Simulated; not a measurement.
# F₂H₆O₈Si₂Ti: a spread of methods and bases

Aim: run F₂H₆O₈Si₂Ti under a spread of inputs, and see what each costs and gives.

Method: the settings change from run to run; program: unnamed code, Gaussian basis.

1 further run of the same task is left out (for a known fault of the program).

### Step 1. The geometry

The geometry comes from an earlier relaxation with PBE0-D4 in a triple-zeta def2 set; it is a stationary point, not always the lowest conformer.

SMILES `O[Si](O)(O)[O][Ti]([F])([F])[O][Si](O)(O)O`, 19 atoms, charge 0, spin multiplicity 1.

Atoms are counted from 1 here; the program's logs count them from 0.

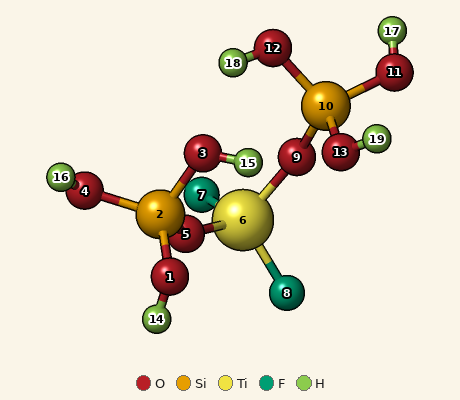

The geometry (oxygen red, silicon amber, titanium yellow, fluorine teal, hydrogen green); atoms are numbered from 1 in the order of the file.

Geometry (Å):

```
O     0.0163    1.0793   -3.0372
Si   -0.7993    1.0570   -1.6286
O    -1.0309   -0.5097   -1.2375
O    -2.2405    1.8007   -1.6724
O     0.0557    1.8381   -0.4737
Ti    0.9367    1.7518    1.0698
F     0.1810    2.7921    2.2656
F     2.6056    2.2416    0.8188
O     0.8608    0.0600    1.6000
Si    0.4801   -1.5170    1.4039
O     1.1594   -2.4560    2.5373
O    -1.1289   -1.7234    1.4538
O     1.1249   -1.9216   -0.0539
H     0.4150    1.9055   -3.3136
H    -0.2518   -1.0846   -1.2605
H    -2.8868    1.4828   -2.3041
H     0.6444   -2.6522    3.3211
H    -1.6072   -1.3213    0.7188
H     1.4235   -2.8277   -0.1511
```

### Step 2. PBE/aug-pcseg-2

Set apart from the defaults: finite nuclei, D3(BJ) with three-body dispersion, high accuracy.

in.yaml reads:

```yaml
crystal:
  periodic: [false, false, false]
  atoms:
    - {symbol: O, position_ang: [0.016347, 1.079277, -3.037180]}
    - {symbol: Si, position_ang: [-0.799330, 1.056978, -1.628611]}
    - {symbol: O, position_ang: [-1.030896, -0.509668, -1.237517]}
    - {symbol: O, position_ang: [-2.240522, 1.800727, -1.672366]}
    - {symbol: O, position_ang: [0.055708, 1.838113, -0.473733]}
    - {symbol: Ti, position_ang: [0.936728, 1.751823, 1.069768]}
    - {symbol: F, position_ang: [0.180993, 2.792085, 2.265562]}
    - {symbol: F, position_ang: [2.605554, 2.241604, 0.818820]}
    - {symbol: O, position_ang: [0.860835, 0.059954, 1.599975]}
    - {symbol: Si, position_ang: [0.480121, -1.516976, 1.403940]}
    - {symbol: O, position_ang: [1.159391, -2.455980, 2.537305]}
    - {symbol: O, position_ang: [-1.128869, -1.723364, 1.453805]}
    - {symbol: O, position_ang: [1.124889, -1.921564, -0.053928]}
    - {symbol: H, position_ang: [0.415017, 1.905518, -3.313586]}
    - {symbol: H, position_ang: [-0.251784, -1.084645, -1.260530]}
    - {symbol: H, position_ang: [-2.886752, 1.482823, -2.304112]}
    - {symbol: H, position_ang: [0.644415, -2.652188, 3.321088]}
    - {symbol: H, position_ang: [-1.607214, -1.321340, 0.718796]}
    - {symbol: H, position_ang: [1.423467, -2.827675, -0.151096]}
basis:
  gaussian: {orbitals: aug-pcseg-2, nuclear_model: gaussian}
hamiltonian: {xc: {name: PBE}, dispersion: d3bjatm}
accuracy: high
output: {forces: true}
```

On the command line:

```console
> dft run in.yaml --threads 11 --pin off --events-out ev --progress --plain --max-ram 174080MiB --backend cuda --devices 0, --max-vram 75GiB
```

Log, shortened:

```text
Functional definition: PBE
  name "PBE"
  cite "Perdew, Burke & Ernzerhof, Phys. Rev. Lett. 77, 3865 (1996) doi:10.1103/PhysRevLett.77.3865"
  parent pbe
[...]
12226 factors; integrals over basis functions are off by at most 3.5e-8 eV
[...]
mean field -60773.42823148 eV, -2233.3822937979 hartree, gradient 8.6e-8 eV, S^2 0.000000; 0 other end points of the search recorded, 0 dependent functions left out
[...]
reference -60773.42824126 eV, -2233.3822941573 hartree; 69, 69 occupied and 710, 710 virtual orbitals, 12226 factors
Total energy: -60773.99512479 eV, -2233.4031267428 hartree
Atom 0 at     0.016347     1.079277    -3.037180 Å, force     0.122761    -0.365259    -0.397509 eV/Å
Atom 1 at    -0.799330     1.056978    -1.628611 Å, force     0.066703     0.024550     0.055246 eV/Å
Atom 2 at    -1.030896    -0.509668    -1.237517 Å, force    -0.451387    -0.263351     0.087520 eV/Å
Atom 3 at    -2.240522     1.800727    -1.672366 Å, force    -0.240067     0.398302     0.275938 eV/Å
Atom 4 at     0.055708     1.838113    -0.473733 Å, force    -0.107308     0.288694    -0.245128 eV/Å
Atom 5 at     0.936728     1.751823     1.069768 Å, force     0.007148     0.041392     0.005897 eV/Å
Atom 6 at     0.180993     2.792085     2.265562 Å, force    -0.311695     0.424373     0.487918 eV/Å
Atom 7 at     2.605554     2.241604     0.818820 Å, force     0.683316     0.195502    -0.102794 eV/Å
Atom 8 at     0.860835     0.059954     1.599975 Å, force     0.105148    -0.216238     0.271231 eV/Å
Atom 9 at     0.480121    -1.516976     1.403940 Å, force    -0.030276     0.092399     0.007468 eV/Å
Atom 10 at     1.159391    -2.455980     2.537305 Å, force     0.468019    -0.245915     0.065702 eV/Å
Atom 11 at    -1.128869    -1.723364     1.453805 Å, force    -0.375684    -0.266448     0.370022 eV/Å
Atom 12 at     1.124889    -1.921564    -0.053928 Å, force     0.121232     0.247427    -0.433457 eV/Å
Atom 13 at     0.415017     1.905518    -3.313586 Å, force     0.188059     0.370153    -0.140632 eV/Å
Atom 14 at    -0.251784    -1.084645    -1.260530 Å, force     0.352432    -0.274530     0.019088 eV/Å
Atom 15 at    -2.886752     1.482823    -2.304112 Å, force    -0.305363    -0.126486    -0.281667 eV/Å
Atom 16 at     0.644415    -2.652188     3.321088 Å, force    -0.216517    -0.102132     0.361673 eV/Å
Atom 17 at    -1.607214    -1.321340     0.718796 Å, force    -0.212586     0.186019    -0.339596 eV/Å
Atom 18 at     1.423467    -2.827675    -0.151096 Å, force     0.136066    -0.408450    -0.066919 eV/Å
Dipole moment:    -0.159827    -0.453402    -0.402102 e Å
```

Wall time 18 s (1 × H100 with 11 threads of AMD EPYC 7R13, shared host); peak host memory 3.6 GiB.

Largest force 0.718 eV/Å, dipole 3.01 D.

### Step 3. B3LYP/def2-mTZVPP

Options: a point charge of 2.00 e beside it.

Edit in.yaml of step 2 so:

```diff
@@ -23,5 +23,4 @@
 basis:
-  gaussian: {orbitals: aug-pcseg-2, nuclear_model: gaussian}
-hamiltonian: {xc: {name: PBE}, dispersion: d3bjatm}
-accuracy: high
+  gaussian: {orbitals: def2-mTZVPP, point_charges: [{charge: 2.00, position_ang: [5.295, 0.968, -0.886]}]}
+hamiltonian: {xc: {name: B3LYP}}
 output: {forces: true}
```

The command is unchanged.

Log, shortened:

```text
Functional definition: B3LYP
  name "B3LYP"
  cite "Stephens, Devlin, Chabalowski & Frisch, J. Phys. Chem. 98, 11623 (1994) doi:10.1021/j100096a001"
  cite "Becke, Phys. Rev. A 38, 3098 (1988) doi:10.1103/PhysRevA.38.3098"
  cite "Lee, Yang & Parr, Phys. Rev. B 37, 785 (1988) doi:10.1103/PhysRevB.37.785"
  cite "Vosko, Wilk & Nusair, Can. J. Phys. 58, 1200 (1980) doi:10.1139/p80-159"
[...]
2749 factors; their error is unknown
[...]
mean field -60809.19307475 eV, -2234.6966275457 hartree, gradient 7.9e-5 eV, S^2 0.000000; 0 other end points of the search recorded, 0 dependent functions left out
[...]
reference -60809.19343267 eV, -2234.6966406990 hartree; 69, 69 occupied and 288, 288 virtual orbitals, 2749 factors
Total energy: -60809.19343267 eV, -2234.6966406990 hartree
Atom 0 at     0.016347     1.079277    -3.037180 Å, force     0.698117    -0.118559    -0.145655 eV/Å
[...]
Atom 9 at     0.480121    -1.516976     1.403940 Å, force    -1.057987    -0.843396     0.684117 eV/Å
Atom 10 at     1.159391    -2.455980     2.537305 Å, force     0.396202     0.186721    -0.243080 eV/Å
Atom 11 at    -1.128869    -1.723364     1.453805 Å, force     0.268358     0.097327    -0.003271 eV/Å
Atom 12 at     1.124889    -1.921564    -0.053928 Å, force     0.700244     0.284174    -0.501692 eV/Å
Atom 13 at     0.415017     1.905518    -3.313586 Å, force    -0.144779     0.235352    -0.253018 eV/Å
Atom 14 at    -0.251784    -1.084645    -1.260530 Å, force    -0.083363    -0.200079    -0.073229 eV/Å
Atom 15 at    -2.886752     1.482823    -2.304112 Å, force    -0.333608    -0.004655    -0.159438 eV/Å
Atom 16 at     0.644415    -2.652188     3.321088 Å, force    -0.128210    -0.172833     0.308901 eV/Å
Atom 17 at    -1.607214    -1.321340     0.718796 Å, force    -0.321159     0.000388    -0.100518 eV/Å
Atom 18 at     1.423467    -2.827675    -0.151096 Å, force    -0.105475    -0.348101    -0.029498 eV/Å
Dipole moment:    -0.957441    -0.599199    -0.264923 e Å
```

Run time: 2.9 s. Hardware: 1 × H100 with 11 threads of AMD EPYC 7R13, shared host.

Largest force 3.143 eV/Å, dipole 5.57 D.

### Step 4. r2SCAN0/cc-pVTZ-DK

Options: charge +1, multiplicity 2.

Edit in.yaml of step 3 so:

```diff
@@ -23,4 +23,5 @@
 basis:
-  gaussian: {orbitals: def2-mTZVPP, point_charges: [{charge: 2.00, position_ang: [5.295, 0.968, -0.886]}]}
-hamiltonian: {xc: {name: B3LYP}}
-output: {forces: true}
+  gaussian: {orbitals: cc-pVTZ-DK}
+total_charge: 1
+magnetization: {spin_polarized: true, initial_magnetization: 1}
+hamiltonian: {xc: {name: r2SCAN0}}
```

Launched as before.

Log, shortened:

```text
Functional definition: r2SCAN0
  name "r2SCAN0"
  cite "Bursch, Neugebauer, Ehlert & Grimme, J. Chem. Phys. 156, 134105 (2022) doi:10.1063/5.0086040"
  cite "Furness, Kaplan, Ning, Perdew & Sun, J. Phys. Chem. Lett. 11, 8208 (2020) doi:10.1021/acs.jpclett.0c02405"
  cite "Furness, Kaplan, Ning, Perdew & Sun, J. Phys. Chem. Lett. 11, 9248 (2020) doi:10.1021/acs.jpclett.0c03077"
  parent r2scan
[...]
3134 factors; their error is unknown
[...]
mean field -60947.91079346 eV, -2239.7944096818 hartree, gradient 5.4e-6 eV, S^2 0.758814; 9 other end points of the search recorded, 0 dependent functions left out
reference -60947.91082260 eV, -2239.7944107528 hartree; 69, 68 occupied and 451, 452 virtual orbitals, 3134 factors
Total energy: -60947.91082260 eV, -2239.7944107528 hartree
Relativity: scalar
```

Wall time 13 s (1 × H100 with 11 threads of AMD EPYC 7R13, shared host).

⟨S²⟩ 0.759.

### Step 5. wPBEh/STO-3G

Set apart from the defaults: charge -1, multiplicity 2, atoms shaken by 0.03 Å, finite nuclei, a point charge of 0.50 e beside it.

in.yaml reads:

```yaml
crystal:
  periodic: [false, false, false]
  atoms:
    - {symbol: O, position_ang: [-0.004829, 1.118584, -3.050659]}
    - {symbol: Si, position_ang: [-0.792455, 1.121561, -1.625063]}
    - {symbol: O, position_ang: [-1.051358, -0.479969, -1.272350]}
    - {symbol: O, position_ang: [-2.204310, 1.830142, -1.684140]}
    - {symbol: O, position_ang: [0.083643, 1.810074, -0.470787]}
    - {symbol: Ti, position_ang: [0.903468, 1.703431, 1.047009]}
    - {symbol: F, position_ang: [0.254289, 2.774467, 2.268334]}
    - {symbol: F, position_ang: [2.635671, 2.257992, 0.830026]}
    - {symbol: O, position_ang: [0.837509, 0.013979, 1.585692]}
    - {symbol: Si, position_ang: [0.482503, -1.495756, 1.369665]}
    - {symbol: O, position_ang: [1.183849, -2.498156, 2.546410]}
    - {symbol: O, position_ang: [-1.090389, -1.685149, 1.440316]}
    - {symbol: O, position_ang: [1.084889, -1.918257, -0.119343]}
    - {symbol: H, position_ang: [0.411688, 1.916438, -3.328701]}
    - {symbol: H, position_ang: [-0.191746, -1.049496, -1.215281]}
    - {symbol: H, position_ang: [-2.870895, 1.501853, -2.287458]}
    - {symbol: H, position_ang: [0.640609, -2.737843, 3.398285]}
    - {symbol: H, position_ang: [-1.591278, -1.328763, 0.710706]}
    - {symbol: H, position_ang: [1.409025, -2.799714, -0.153958]}
basis:
  gaussian: {orbitals: STO-3G, nuclear_model: gaussian, point_charges: [{charge: 0.50, position_ang: [7.311, 0.534, 0.648]}]}
total_charge: -1
magnetization: {spin_polarized: true, initial_magnetization: 1}
hamiltonian: {xc: {name: wPBEh}}
```

On the command line:

```console
> dft run in.yaml --threads 11 --pin off --events-out ev --progress --plain --max-ram 174080MiB --backend cpu
```

Log, shortened:

```text
Functional definition: wPBEh
  name "wPBEh"
  cite "Heyd, Scuseria & Ernzerhof, J. Chem. Phys. 118, 8207 (2003) doi:10.1063/1.1564060"
  cite "Krukau, Vydrov, Izmaylov & Scuseria, J. Chem. Phys. 125, 224106 (2006) doi:10.1063/1.2404663"
  cite "Heyd & Scuseria, J. Chem. Phys. 120, 7274 (2004) doi:10.1063/1.1668634"
  cite "Ernzerhof & Perdew, J. Chem. Phys. 109, 3313 (1998) doi:10.1063/1.476928"
  cite "Perdew, Burke & Ernzerhof, Phys. Rev. Lett. 77, 3865 (1996) doi:10.1103/PhysRevLett.77.3865"
  parent pbe
[...]
1266 factors; integrals over basis functions are off by at most 9.6e-5 eV
145 factors; integrals over basis functions are off by at most 1.8e-7 eV
[...]
mean field -60031.13425003 eV, -2206.1034931244 hartree, gradient 2.7e-5 eV, S^2 0.752363; 9 other end points of the search recorded, 0 dependent functions left out
reference -60031.13428813 eV, -2206.1034945244 hartree; 70, 69 occupied and 22, 23 virtual orbitals, 1266 factors
Total energy: -60031.13428813 eV, -2206.1034945244 hartree
```

It took 6 s on 11 threads of AMD EPYC 7R13, shared host.

⟨S²⟩ 0.752.

### Step 6. wPBEh/def2-mTZVP

This run has charge +1, multiplicity 2, atoms shaken by 0.15 Å.

in.yaml reads:

```yaml
crystal:
  periodic: [false, false, false]
  atoms:
    - {symbol: O, position_ang: [0.049509, 1.050473, -3.032781]}
    - {symbol: Si, position_ang: [-1.000012, 0.836863, -1.476935]}
    - {symbol: O, position_ang: [-1.115353, -0.400335, -1.495030]}
    - {symbol: O, position_ang: [-2.192226, 1.708515, -1.731612]}
    - {symbol: O, position_ang: [-0.051729, 1.738251, -0.177079]}
    - {symbol: Ti, position_ang: [0.777537, 1.840240, 1.219257]}
    - {symbol: F, position_ang: [0.151107, 2.972794, 2.377346]}
    - {symbol: F, position_ang: [2.623240, 2.164361, 0.799842]}
    - {symbol: O, position_ang: [1.062261, 0.529150, 1.366994]}
    - {symbol: Si, position_ang: [0.369165, -1.346173, 1.373080]}
    - {symbol: O, position_ang: [1.134301, -2.487608, 2.439512]}
    - {symbol: O, position_ang: [-1.198457, -1.748614, 1.822461]}
    - {symbol: O, position_ang: [0.816262, -1.925527, -0.012993]}
    - {symbol: H, position_ang: [0.473278, 1.904465, -3.258272]}
    - {symbol: H, position_ang: [-0.485613, -1.230695, -1.279651]}
    - {symbol: H, position_ang: [-3.034588, 1.626494, -2.463546]}
    - {symbol: H, position_ang: [0.902010, -2.885361, 3.122700]}
    - {symbol: H, position_ang: [-1.766141, -1.324102, 0.699996]}
    - {symbol: H, position_ang: [1.463613, -2.981948, -0.102112]}
basis:
  gaussian: {orbitals: def2-mTZVP}
total_charge: 1
magnetization: {spin_polarized: true, initial_magnetization: 1}
hamiltonian: {xc: {name: wPBEh}}
```

On the command line:

```console
> dft run in.yaml --threads 11 --pin off --events-out ev --progress --plain --max-ram 174080MiB --backend cuda --devices 0, --max-vram 75GiB
```

Log, shortened:

```text
Functional definition: wPBEh
  name "wPBEh"
  cite "Heyd, Scuseria & Ernzerhof, J. Chem. Phys. 118, 8207 (2003) doi:10.1063/1.1564060"
  cite "Krukau, Vydrov, Izmaylov & Scuseria, J. Chem. Phys. 125, 224106 (2006) doi:10.1063/1.2404663"
  cite "Heyd & Scuseria, J. Chem. Phys. 120, 7274 (2004) doi:10.1063/1.1668634"
  cite "Ernzerhof & Perdew, J. Chem. Phys. 109, 3313 (1998) doi:10.1063/1.476928"
  cite "Perdew, Burke & Ernzerhof, Phys. Rev. Lett. 77, 3865 (1996) doi:10.1103/PhysRevLett.77.3865"
  parent pbe
[...]
2631 factors; their error is unknown
223 factors; integrals over basis functions are off by at most 3.1e-7 eV
[...]
mean field -60744.51254477 eV, -2232.3196619107 hartree, gradient 1.9e-6 eV, S^2 0.758737; 10 other end points of the search recorded, 0 dependent functions left out
reference -60744.51260149 eV, -2232.3196639955 hartree; 69, 68 occupied and 256, 257 virtual orbitals, 2631 factors
Total energy: -60744.51260149 eV, -2232.3196639955 hartree
```

It took 11 s on 1 × H100 with 11 threads of AMD EPYC 7R13, shared host.

⟨S²⟩ 0.759.

### Step 7. PBE0/def2-TZVPD

Options: multiplicity 3, atoms shaken by 0.08 Å, D3(BJ) dispersion.

in.yaml reads:

```yaml
crystal:
  periodic: [false, false, false]
  atoms:
    - {symbol: O, position_ang: [-0.048769, 0.963793, -2.857281]}
    - {symbol: Si, position_ang: [-0.732562, 1.041530, -1.496496]}
    - {symbol: O, position_ang: [-1.136700, -0.463371, -1.289050]}
    - {symbol: O, position_ang: [-2.384850, 1.726213, -1.817850]}
    - {symbol: O, position_ang: [0.013187, 1.853268, -0.510541]}
    - {symbol: Ti, position_ang: [0.957161, 1.762757, 0.988828]}
    - {symbol: F, position_ang: [0.274647, 2.711462, 2.368787]}
    - {symbol: F, position_ang: [2.608245, 2.165499, 0.741564]}
    - {symbol: O, position_ang: [0.739782, 0.118511, 1.600486]}
    - {symbol: Si, position_ang: [0.456065, -1.388645, 1.344173]}
    - {symbol: O, position_ang: [1.280433, -2.510893, 2.513498]}
    - {symbol: O, position_ang: [-1.114691, -1.718047, 1.202419]}
    - {symbol: O, position_ang: [1.220249, -2.090401, 0.018088]}
    - {symbol: H, position_ang: [0.409496, 1.922376, -3.240491]}
    - {symbol: H, position_ang: [-0.367673, -1.190379, -1.322003]}
    - {symbol: H, position_ang: [-2.831277, 1.509120, -2.302886]}
    - {symbol: H, position_ang: [0.672094, -2.792009, 3.337442]}
    - {symbol: H, position_ang: [-1.755469, -1.228410, 0.681014]}
    - {symbol: H, position_ang: [1.455561, -2.904089, -0.250271]}
basis:
  gaussian: {orbitals: def2-TZVPD}
magnetization: {spin_polarized: true, initial_magnetization: 2}
hamiltonian: {xc: {name: PBE0}, dispersion: d3bj}
```

The command is unchanged.

Log, shortened:

```text
Functional definition: PBE0
  name "PBE0"
  cite "Adamo & Barone, J. Chem. Phys. 110, 6158 (1999) doi:10.1063/1.478522"
  cite "Perdew, Burke & Ernzerhof, Phys. Rev. Lett. 77, 3865 (1996) doi:10.1103/PhysRevLett.77.3865"
  parent pbe
[...]
3254 factors; their error is unknown
[...]
mean field -60760.82803799 eV, -2232.9192452278 hartree, gradient 3.6e-6 eV, S^2 2.007915; 20 other end points of the search recorded, 0 dependent functions left out
reference -60760.82811219 eV, -2232.9192479546 hartree; 70, 68 occupied and 518, 520 virtual orbitals, 3254 factors
Total energy: -60761.36191289 eV, -2232.9388647685 hartree
```

It took 36 s on 1 × H100 with 11 threads of AMD EPYC 7R13, shared host.

⟨S²⟩ 2.008.

### Step 8. B97/def2-mTZVP

Options: atoms shaken by 0.08 Å.

in.yaml reads:

```yaml
crystal:
  periodic: [false, false, false]
  atoms:
    - {symbol: O, position_ang: [-0.004409, 1.223566, -3.127320]}
    - {symbol: Si, position_ang: [-1.048674, 1.247193, -1.545456]}
    - {symbol: O, position_ang: [-1.006026, -0.566468, -1.207465]}
    - {symbol: O, position_ang: [-2.105350, 1.684534, -1.663290]}
    - {symbol: O, position_ang: [-0.115084, 1.729977, -0.562919]}
    - {symbol: Ti, position_ang: [0.944574, 1.706356, 1.184082]}
    - {symbol: F, position_ang: [0.148498, 2.788207, 2.330054]}
    - {symbol: F, position_ang: [2.622257, 2.009652, 0.955872]}
    - {symbol: O, position_ang: [0.890135, -0.082452, 1.554379]}
    - {symbol: Si, position_ang: [0.477054, -1.600082, 1.392162]}
    - {symbol: O, position_ang: [1.136879, -2.453180, 2.535619]}
    - {symbol: O, position_ang: [-1.311497, -1.662483, 1.605994]}
    - {symbol: O, position_ang: [1.214272, -1.859619, -0.043239]}
    - {symbol: H, position_ang: [0.393513, 1.858575, -3.364807]}
    - {symbol: H, position_ang: [-0.248674, -1.083189, -1.226161]}
    - {symbol: H, position_ang: [-2.778945, 1.398720, -2.338654]}
    - {symbol: H, position_ang: [0.661695, -2.544090, 3.302549]}
    - {symbol: H, position_ang: [-1.555908, -1.361795, 0.615339]}
    - {symbol: H, position_ang: [1.468093, -2.732026, -0.211930]}
basis:
  gaussian: {orbitals: def2-mTZVP}
hamiltonian: {xc: {name: B97}}
output: {forces: true}
```

Same command.

Log, shortened:

```text
Functional definition: B97
  name "B97"
  cite "Becke, J. Chem. Phys. 107, 8554 (1997) doi:10.1063/1.475007"
[...]
      + integral(e_c_pw_opposite_spin*poly(b97_u_opposite, cos0, cos1, cos2))
2603 factors; their error is unknown
[...]
mean field -60777.21359079 eV, -2233.5214031865 hartree, gradient 2.6e-5 eV, S^2 0.000000; 0 other end points of the search recorded, 0 dependent functions left out
[...]
reference -60777.21362970 eV, -2233.5214046163 hartree; 69, 69 occupied and 256, 256 virtual orbitals, 2603 factors
Total energy: -60777.21362970 eV, -2233.5214046163 hartree
Atom 0 at    -0.004409     1.223566    -3.127320 Å, force   -11.169588   -14.584923     7.353648 eV/Å
Atom 1 at    -1.048674     1.247193    -1.545456 Å, force    63.641851   -33.175455    -0.809266 eV/Å
Atom 2 at    -1.006026    -0.566468    -1.207465 Å, force    -4.065013     3.544572    -0.251027 eV/Å
[...]
Atom 9 at     0.477054    -1.600082     1.392162 Å, force    -4.179389    -0.049371    -0.621149 eV/Å
Atom 10 at     1.136879    -2.453180     2.535619 Å, force     2.712032    -1.230546    -1.266881 eV/Å
Atom 11 at    -1.311497    -1.662483     1.605994 Å, force     2.829918     0.583426    -3.825567 eV/Å
Atom 12 at     1.214272    -1.859619    -0.043239 Å, force    -0.763796     1.059650     0.003608 eV/Å
Atom 13 at     0.393513     1.858575    -3.364807 Å, force     8.864530    14.484977    -5.058330 eV/Å
Atom 14 at    -0.248674    -1.083189    -1.226161 Å, force     2.676187    -0.986716    -0.527059 eV/Å
Atom 15 at    -2.778945     1.398720    -2.338654 Å, force     0.206402     1.277482     1.393958 eV/Å
Atom 16 at     0.661695    -2.544090     3.302549 Å, force    -1.807676    -0.590500     3.135003 eV/Å
Atom 17 at    -1.555908    -1.361795     0.615339 Å, force     0.121034    -0.641890     2.608087 eV/Å
Atom 18 at     1.468093    -2.732026    -0.211930 Å, force     0.717687    -2.343379    -0.677110 eV/Å
Dipole moment:    -0.287422     0.124627     0.085022 e Å
```

It took 3 s on 1 × H100 with 11 threads of AMD EPYC 7R13, shared host.

Largest force 72.133 eV/Å, dipole 1.56 D.

(Continued in part 2 of 2.)
